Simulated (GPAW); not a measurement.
# Core-hole calculation of the B K edge in YB2 (P6/mmm)

What does one-electron theory with a core hole give for the B K edge of YB2 (P6/mmm)?

Calculated with GPAW 26.7.0; X-ray absorption from dipole matrix elements to empty bands, plane-wave PAW LDA.

## Step 1: Set-up

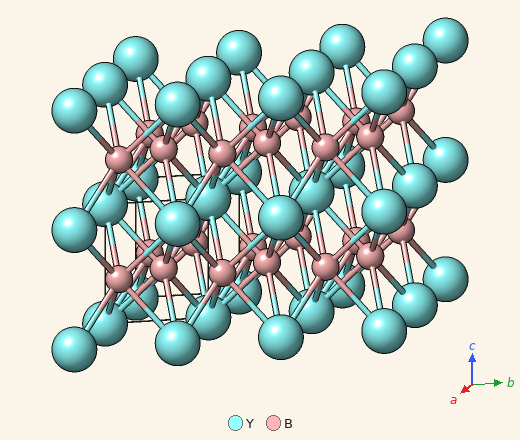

The cell as given, slightly off an axis (yttrium teal, boron pink). 2×3×2 cells are drawn. Some periodic images of atoms are drawn too.

## Step 2: Ground state of the crystal

A plain self-consistent run shows whether there is a gap, which decides the set-up of the core-hole run.

File scf.py:

```python
import numpy as np
from ase import Atoms
from ase.parallel import parprint, paropen
from gpaw import GPAW, PW, FermiDirac, Mixer, MixerDif, setup_paths
from gpaw.test import gen
setup_paths.insert(0, '.')
gen('B', name='nch1s', xcname='LDA', corehole=(1, 0, 0), write_xml=True)
from gpaw.mpi import world
world.barrier()

atoms = Atoms('YB2',
    cell=[[3.3042, 0, 0],
     [-1.6521, 2.86152114, 0],
     [0, 0, 3.8465]],
    scaled_positions=[[0, 0, 0],
     [0.66666667, 0.33333333, 0.5],
     [0.33333333, 0.66666667, 0.5]],
    pbc=True)
atoms.calc = calc = GPAW(legacy_gpaw=True, mode=PW(430), xc='LDA', setups={1: 'nch1s'},
    kpts={'size': (9, 9, 7), 'gamma': True}, occupations=FermiDirac(0.05),
    charge=0, mixer=Mixer(0.1, 5, 50), maxiter=150,
    convergence={'density': 0.0001}, txt='scf.txt')
energy = atoms.get_potential_energy() + calc.get_reference_energy()
ef = calc.get_fermi_level()
out = dict(energy=energy, fermi=ef, forces=atoms.get_forces().tolist())
parprint(f'all-electron energy {energy:.4f} eV, Fermi level {ef:.4f} eV')
ev = np.array([[calc.get_eigenvalues(k, s) for k in range(len(calc.get_ibz_k_points()))] for s in range(calc.get_number_of_spins())])
out['homo'], out['lumo'], out['counts'] = ev[ev < ef].max(), ev[ev > ef].min(), sorted(set((ev < ef).sum((0, 2)).tolist()))
out['filled'] = (ev[:, 0] < ef).sum(1).tolist()
import json
with paropen('out.json', 'w') as f:
    json.dump(out, f)
```

The run is started by

```bash
OMP_NUM_THREADS=1 mpirun -n 4 gpaw python scf.py
```

Numbers of over 12 decimals in the logs are rounded to 6 here.

The program printed:

```text
Input parameters:
  convergence: {density: 0.0001}
  kpts: {gamma: True,
         size: (9, 9, 7)}
  maxiter: 150
  mixer: {backend: pulay,
          beta: 0.1,
          method: separate,
          nmaxold: 5,
          weight: 50}
  mode: {ecut: 430.0,
         name: pw}
  occupations: {fixmagmom: False,
                name: fermi-dirac,
                width: 0.05}
  setups: {1: nch1s}

Initialize ...

[... PAW data sets ...]

Reference energy: -93313.114994  # eV

Spin-paired calculation

[... convergence settings ...]
Symmetries present (total): 12
  [... symmetry matrices ...]

567 k-points: 9 x 9 x 7 Monkhorst-Pack grid
48 k-points in the irreducible part of the Brillouin zone
       k-points in crystal coordinates                weights
   0:     0.00000000    0.00000000    0.00000000          1/567
   1:     0.00000000    0.00000000    0.14285714          2/567
   2:     0.00000000    0.00000000    0.28571429          2/567
   3:     0.00000000    0.00000000    0.42857143          2/567
   4:     0.11111111    0.00000000    0.00000000          6/567
   5:     0.11111111    0.00000000    0.14285714         12/567
   6:     0.11111111    0.00000000    0.28571429         12/567
   7:     0.11111111    0.00000000    0.42857143         12/567
   8:     0.22222222   -0.11111111    0.00000000          6/567
   9:     0.22222222   -0.11111111    0.14285714         12/567
          ...
  47:     0.44444444    0.44444444    0.42857143         12/567

Wave functions: Plane wave expansion
  Cutoff energy: 430.000 eV
  Number of coefficients (min, max): 718, 757
  Pulay-stress correction: 0.000000 eV/Ang^3 (de/decut=0.000000)
  Using FFTW library
  Wavefunction extrapolation:
    Improved wavefunction reuse through dual PAW basis

Occupation numbers: Fermi-Dirac:
  width: 0.0500  # eV

Eigensolver
   Davidson(niter=2)

Densities:
  Coarse grid: 16*16*20 grid
  Fine grid: 32*32*40 grid
  Total Charge: 0.000000

Density mixing:
  Method: separate
  Backend: pulay
  Linear mixing parameter: 0.1
  old densities: 5
  Width of damping distribution: 1.1
  Damping of long wavelength oscillations: 50

[... Hamiltonian set-up ...]
Number of atoms: 3
Number of atomic orbitals: 21
Number of bands in calculation: 15
Number of valence electrons: 17
Bands to converge: occupied

... initialized

Initializing position-dependent things.

Density initialized from atomic densities
Creating initial wave functions:
  15 bands from LCAO basis set

         B  B

       Y

Atomic positions and initial magnetic moments

Positions:
   0 Y      0.000000    0.000000    0.000000    ( 0.0000,  0.0000,  0.0000)
   1 B      1.652100    0.953840    1.923250    ( 0.0000,  0.0000,  0.0000)
   2 B     -0.000000    1.907681    1.923250    ( 0.0000,  0.0000,  0.0000)

Unit cell:
           periodic     x           y           z      points  spacing
  1. axis:    yes    3.304200    0.000000    0.000000    16     0.1788
  2. axis:    yes   -1.652100    2.861521    0.000000    16     0.1788
  3. axis:    yes    0.000000    0.000000    3.846500    20     0.1923

  Lengths:   3.304200   3.304200   3.846500
  Angles:   90.000000  90.000000 120.000000

Effective grid spacing dv^(1/3) = 0.1922

iter:   1   -23.003343
iter:   2   -22.561623   -1.51  -1.03
iter:   3   -22.026032   -1.01  -1.14
iter:   4   -22.026705   -2.62  -1.62
iter:   5   -22.035629   -2.70  -1.64
iter:   6   -22.032985   -2.95  -2.25
iter:   7   -22.032158c  -3.57  -2.46
iter:   8   -22.031634c  -4.70  -2.77
iter:   9   -22.031633c  -4.77  -3.56
iter:  10   -22.031612c  -5.67  -3.35
iter:  11   -22.031612c  -7.19  -4.43c
iter:  12   -22.031611c  -7.87c -4.46c

Converged after 12 iterations.

Dipole moment: (-0.000000, 0.000000, -0.000000) |e|*Ang

Energy contributions relative to reference atoms: (reference = -93313.114994)

Kinetic:        +13.674730
Potential:      -11.322345
External:        +0.000000
XC:             -24.126726
Entropy (-ST):   -0.008845
Local:           -0.252848
SIC:             +0.000000
--------------------------
Free energy:    -22.036034
Extrapolated:   -22.031611

Showing only first 2 kpts
 Kpt  Band  Eigenvalues  Occupancy
  0     6      8.08229    2.00000
  0     7      8.08229    2.00000
  0     8      8.15053    1.99999
  0     9     14.11353    0.00000

  1     6      8.22238    1.99995
  1     7      8.22239    1.99995
  1     8      9.34403    0.00001
  1     9     13.14319    0.00000

Fermi level: 8.75285

No gap
No difference between direct/indirect transitions

Forces in eV/Ang:
  0 Y    -0.00000    0.00000    0.00000
  1 B    -0.00000    0.00000    0.00000
  2 B     0.00000    0.00000    0.00000
Scalar-relativistic atomic LDA calculation for B (Boron, Z=5)
Core hole in 1s state (1s occupation: 2.0)
300 radial gridpoints.
|------------------------------------------------|
|------------------------------------------------|
[... the atom generator's iteration count ...]

Energy contributions:
-------------------------
Kinetic:      +24.180604
XC:            -3.523894
Potential:    -45.007336
-------------------------
Total:        -24.350626

state      eigenvalue         ekin         rmax
-----------------------------------------------
1s^2.0 :    -6.565858    10.670813        0.212
2s^2.0 :    -0.344821     1.048488        1.518
2p^1.0 :    -0.136481     0.742001        1.561
-----------------------------------------------
(units: Bohr and Hartree)

Generating PAW setup
Kinetic energy of the core from tauc = 21.348427
Cutoffs:
rc(s)=1.200
rc(p)=1.200
rc(d)=1.200
rc(vbar)=1.080
rc(comp)=1.200
rc(nct)=1.200

Kinetic energy of the core states: 21.341627
Charge: 0.0
Core electrons: 2.0
Valence electrons: 3.0
Pseudo-core charge: 0.117059
Shape function alpha=6.944
Pseudo-electron charge 3.110279
state    eigenvalue         norm
--------------------------------
2s(2) :    -0.344821     1.005361
*s    :     0.655179
2p(1) :    -0.136481     0.982498
*p    :     0.863519
*d    :     0.000000
--------------------------------

Diagonalizing with gridspacing h=0.050

state   all-electron     PAW
-------------------------------
2s:      -0.344821    -0.345234
2p:      -0.136481    -0.136840
*d:                    0.041809
*f:                    0.072211
-------------------------------
all-electron energy -93335.1466 eV, Fermi level 8.7528 eV
```

Wall time 4 s (4 MPI ranks of Arm Neoverse V2, shared host); peak memory 0.17 GiB; 16 s of CPU time.

The mesh shows no gap, so the system is treated as a metal and the core electron is put at the Fermi level (neutral cell).

## Step 3: Spectrum without a core hole, B atom 2

This cheap baseline ignores the attraction of the hole: it shows the absorber's empty states as they are in the ground state. The data set with a hole of occupation 0 only carries the core orbital.

The absorber has 3 B at 1.91 Å (trigonal planar, site symmetry -6m2).

File xas.py:

```python
import numpy as np
from ase import Atoms
from ase.parallel import parprint, paropen
from gpaw import GPAW, PW, FermiDirac, Mixer, MixerDif, setup_paths
from gpaw.test import gen
setup_paths.insert(0, '.')
gen('B', name='nch1s', xcname='LDA', corehole=(1, 0, 0), write_xml=True)
from gpaw.mpi import world
world.barrier()

atoms = Atoms('YB2',
    cell=[[3.3042, 0, 0],
     [-1.6521, 2.86152114, 0],
     [0, 0, 3.8465]],
    scaled_positions=[[0, 0, 0],
     [0.66666667, 0.33333333, 0.5],
     [0.33333333, 0.66666667, 0.5]],
    pbc=True)
atoms.calc = calc = GPAW(legacy_gpaw=True, mode=PW(430), xc='LDA', setups={1: 'nch1s'},
    kpts={'size': (12, 12, 9), 'gamma': True}, occupations=FermiDirac(0.1),
    charge=0, mixer=Mixer(0.1, 5, 50), maxiter=150,
    convergence={'density': 0.0001}, txt='scf.txt')
energy = atoms.get_potential_energy() + calc.get_reference_energy()
ef = calc.get_fermi_level()
out = dict(energy=energy, fermi=ef, forces=atoms.get_forces().tolist())
parprint(f'all-electron energy {energy:.4f} eV, Fermi level {ef:.4f} eV')
ev = np.array([[calc.get_eigenvalues(k, s) for k in range(len(calc.get_ibz_k_points()))] for s in range(calc.get_number_of_spins())])
out['homo'], out['lumo'], out['counts'] = ev[ev < ef].max(), ev[ev > ef].min(), sorted(set((ev < ef).sum((0, 2)).tolist()))
out['filled'] = (ev[:, 0] < ef).sum(1).tolist()

from ase.units import Ha
from gpaw.xas import dipole_matrix_elements
nb = int(calc.get_number_of_electrons() / 2) + 30
top = nb
nscf = calc.fixed_density(kpts={'size': (11, 11, 8), 'gamma': True},
    convergence={'eigenstates': 1.0}, txt='nscf.txt')
nscf.diagonalize_full_hamiltonian(nbands=nb)
cell = atoms.cell.array
ops = [cell.T @ U.T @ np.linalg.inv(cell.T) for U in nscf.wfs.kd.symmetry.op_scc]
E = np.arange(-25, 34, 0.1)
fwhm = np.interp(E, [4, 25], [0.9, 3.5])
Y, X, zero, highest = 0, 0, 1e9, 1e9
for spin in range(nscf.get_number_of_spins()):
    wfs = nscf.wfs
    A = dipole_matrix_elements(wfs.setups[1])
    eps = np.zeros((wfs.kd.nibzkpts, nb))
    d = np.zeros((3, A.shape[1], wfs.kd.nibzkpts, nb), complex)
    for kpt in wfs.kpt_u:
        if kpt.s == spin and 1 in kpt.P_ani:
            eps[kpt.k] = kpt.eps_n * Ha
            d[:, :, kpt.k] = (kpt.weight * wfs.nspins / 2) ** 0.5 * np.inner(A, kpt.P_ani[1])
    world.sum(eps)
    world.sum(d)
    T = np.einsum('amkn,bmkn->abkn', d, d.conj()).real
    T = sum(np.einsum('ai,ijkn,bj->abkn', R, T, R) for R in ops) / len(ops)
    empty = eps > ef
    zero, highest = min(zero, eps[empty].min()), min(highest, eps[:, top - 1].min())
    lines = [(eps, T, empty)] if spin == 0 else lines + [(eps, T, empty)]
for eps, T, empty in lines:
    f = np.einsum('aakn->akn', T).reshape(3, -1)
    x = eps.ravel() - zero
    w = np.interp(x, E, fwhm) / 2.35482
    g = np.exp(-0.5 * ((E[:, None] - x) / w) ** 2) / (w * (2 * np.pi) ** 0.5)
    Y = Y + (f * empty.ravel()) @ g.T
    X = X + (f * ~empty.ravel()) @ g.T
out.update(E=E.round(2).tolist(), xas=Y.tolist(), xes=X.tolist(), zero=zero, valid=highest - zero, nk=len(eps), nb=nb)
for i in range(0, len(E), 10):
    parprint(f'{E[i]:7.2f}', *(f'{v:10.3e}' for v in Y[:, i]))
import json
with paropen('out.json', 'w') as f:
    json.dump(out, f)
```

The run is started by

```bash
OMP_NUM_THREADS=1 mpirun -n 4 gpaw python xas.py
```

The program printed:

```text
Input parameters:
  convergence: {density: 0.0001}
  kpts: {gamma: True,
         size: (12, 12, 9)}
  maxiter: 150
  mixer: {backend: pulay,
          beta: 0.1,
          method: separate,
          nmaxold: 5,
          weight: 50}
  mode: {ecut: 430.0,
         name: pw}
  occupations: {fixmagmom: False,
                name: fermi-dirac,
                width: 0.1}
  setups: {1: nch1s}

Initialize ...

[...]
*p    :     0.863519
*d    :     0.000000
--------------------------------

Diagonalizing with gridspacing h=0.050

state   all-electron     PAW
-------------------------------
2s:      -0.344821    -0.345234
2p:      -0.136481    -0.136840
*d:                    0.041809
*f:                    0.072211
-------------------------------
all-electron energy -93335.1440 eV, Fermi level 8.7842 eV
[...]
32.00  2.745e-04  2.745e-04  4.385e-04
  33.00  2.729e-04  2.729e-04  4.323e-04
[key lines of the parts left out:]
Converged after 11 iterations.
Dipole moment: (0.000000, -0.000000, -0.000000) |e|*Ang
Free energy:    -22.045019
Fermi level: 8.78424
```

Wall time 26 s (4 MPI ranks); peak memory 0.25 GiB; 1.7 min of CPU time.

The B K spectrum, B atom 2, no core hole (energy from the lowest empty level; intensity scaled to a mean of 1 over the first 20 eV; polarised curves are means over the symmetry-equivalent atoms):

```
E (eV)  isotropic  ε ⊥ c  ε ∥ c
  -2.0       0.00   0.00   0.00
  -0.5       0.05   0.03   0.10
   1.0       0.19   0.10   0.38
   2.5       0.48   0.27   0.89
   4.0       0.52   0.52   0.50
   5.5       0.68   0.67   0.69
   7.0       1.14   0.95   1.53
   8.5       1.43   0.97   2.34
  10.0       1.44   1.46   1.40
  11.5       1.87   2.11   1.40
  13.0       1.58   1.89   0.94
  14.5       1.40   1.85   0.52
  16.0       1.20   1.54   0.54
  17.5       0.73   0.81   0.58
  19.0       0.50   0.43   0.64
  20.5       0.49   0.38   0.70
  22.0       0.64   0.52   0.86
  23.5       0.84   0.72   1.07
  25.0       0.88   0.79   1.06
  26.5       0.73   0.69   0.81
  28.0       0.61   0.63   0.58
  29.5       0.62   0.65   0.57
  31.0       0.61   0.56   0.71
```

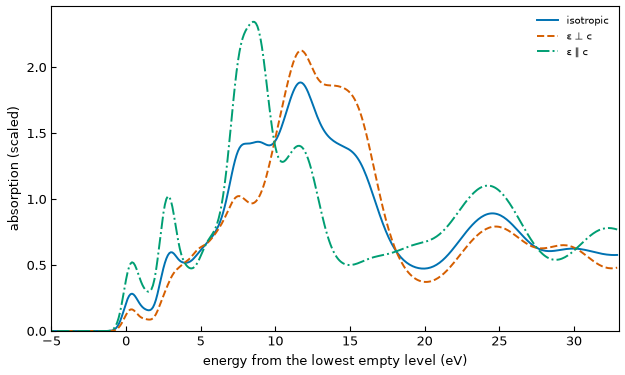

The B K edge, B atom 2, no core hole: main maxima at 0.4, 3.0 and 11.7 eV.

Main maxima below 24 eV (height): 0.4 eV (0.28), 3.0 eV (0.60) and 11.7 eV (1.88). A K edge sees empty p states on the absorber.

The same matrix elements for filled bands give the B K emission of B atom 2 (ground-state approximation; energy from the lowest empty level, largest value 1):

```csv
E (eV),emission
-24.0,0.00
-22.5,0.00
-21.0,0.01
-19.5,0.00
-18.0,0.00
-16.5,0.00
-15.0,0.00
-13.5,0.00
-12.0,0.00
-10.5,0.00
-9.0,0.02
-7.5,0.07
-6.0,0.14
-4.5,0.21
-3.0,0.59
-1.5,0.95
0.0,0.19
1.5,0.00
3.0,0.00
```

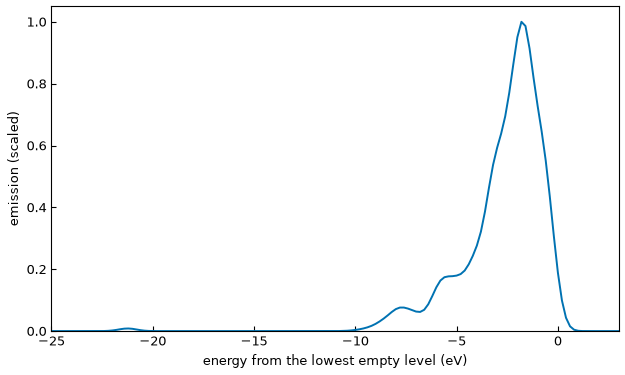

X-ray emission from the filled bands.

Emission maxima: -1.8 eV (1.00).

## Step 4: Reference energy of the supercell

The photon energy needs a difference of total energies, so the cell and mesh of the coming hole run are first run without a hole.

Changes to scf.py since step 2:

```diff
@@ -10,12 +10,33 @@
 
-atoms = Atoms('YB2',
-    cell=[[3.3042, 0, 0],
-     [-1.6521, 2.86152114, 0],
-     [0, 0, 3.8465]],
+atoms = Atoms('Y8B16',
+    cell=[[6.6084, 0, 0],
+     [-3.3042, 5.72304228, 0],
+     [0, 0, 7.693]],
     scaled_positions=[[0, 0, 0],
-     [0.66666667, 0.33333333, 0.5],
-     [0.33333333, 0.66666667, 0.5]],
+     [0, 0, 0.5],
+     [0, 0.5, 0],
+     [0.5, 0, 0],
+     [0, 0.5, 0.5],
+     [0.5, 0, 0.5],
+     [0.5, 0.5, 0],
+     [0.5, 0.5, 0.5],
+     [0.33333333, 0.16666667, 0.25],
+     [0.33333333, 0.16666667, 0.75],
+     [0.33333333, 0.66666667, 0.25],
+     [0.83333333, 0.16666667, 0.25],
+     [0.33333333, 0.66666667, 0.75],
+     [0.83333333, 0.16666667, 0.75],
+     [0.83333333, 0.66666667, 0.25],
+     [0.83333333, 0.66666667, 0.75],
+     [0.16666667, 0.33333333, 0.25],
+     [0.16666667, 0.33333333, 0.75],
+     [0.16666667, 0.83333333, 0.25],
+     [0.66666667, 0.33333333, 0.25],
+     [0.16666667, 0.83333333, 0.75],
+     [0.66666667, 0.33333333, 0.75],
+     [0.66666667, 0.83333333, 0.25],
+     [0.66666667, 0.83333333, 0.75]],
     pbc=True)
-atoms.calc = calc = GPAW(legacy_gpaw=True, mode=PW(430), xc='LDA', setups={1: 'nch1s'},
-    kpts={'size': (9, 9, 7), 'gamma': True}, occupations=FermiDirac(0.05),
+atoms.calc = calc = GPAW(legacy_gpaw=True, mode=PW(430), xc='LDA', setups={8: 'nch1s'},
+    kpts={'size': (5, 5, 3), 'gamma': True}, occupations=FermiDirac(0.1),
     charge=0, mixer=Mixer(0.1, 5, 50), maxiter=150,
```

The run is started by

```bash
OMP_NUM_THREADS=1 mpirun -n 4 gpaw python scf.py
```

The program printed:

```text
Input parameters:
  convergence: {density: 0.0001}
  kpts: {gamma: True,
         size: (5, 5, 3)}
  maxiter: 150
  mixer: {backend: pulay,
          beta: 0.1,
          method: separate,
          nmaxold: 5,
          weight: 50}
  mode: {ecut: 430.0,
         name: pw}
  occupations: {fixmagmom: False,
                name: fermi-dirac,
                width: 0.1}
  setups: {8: nch1s}

Initialize ...

[...]
2s(2) :    -0.344821     1.005361
*s    :     0.655179
2p(1) :    -0.136481     0.982498
*p    :     0.863519
*d    :     0.000000
--------------------------------

Diagonalizing with gridspacing h=0.050

state   all-electron     PAW
-------------------------------
2s:      -0.344821    -0.345234
2p:      -0.136481    -0.136840
*d:                    0.041809
*f:                    0.072211
-------------------------------
all-electron energy -746681.1673 eV, Fermi level 8.7630 eV
[key lines of the parts left out:]
Converged after 14 iterations.
Dipole moment: (-0.000000, -0.000000, -0.000000) |e|*Ang
Free energy:   -176.382128
Fermi level: 8.76296
```

Run time: 2.2 min. Hardware: 4 MPI ranks; peak memory 0.49 GiB; 8.8 min of CPU time.

Reference energy: -746681.167 eV with the cores included.

[end of part 1 of 2]

[Banner, clock and machine lines of the logs are left out without a mark of their own.]

[Logs are printed without paths, hosts, clocks, repeated set-up lines and the standing remarks that a program may print on its own settings, such as how far it seeks lower states.]

[Hosts, paths, dates, database ids (printed as entryN), source tags and the programs' standing remarks are cut or masked in the printed files.]

[Lists of maxima count a maximum above −3 eV only where it reaches 4 % of the highest in the window and stands out from its surroundings by 2 % of it (1.5 % where it reaches 55 %); shoulders and weaker maxima are passed over, and of the rest the first, up to two pre-edge ones and the few strongest are named.]
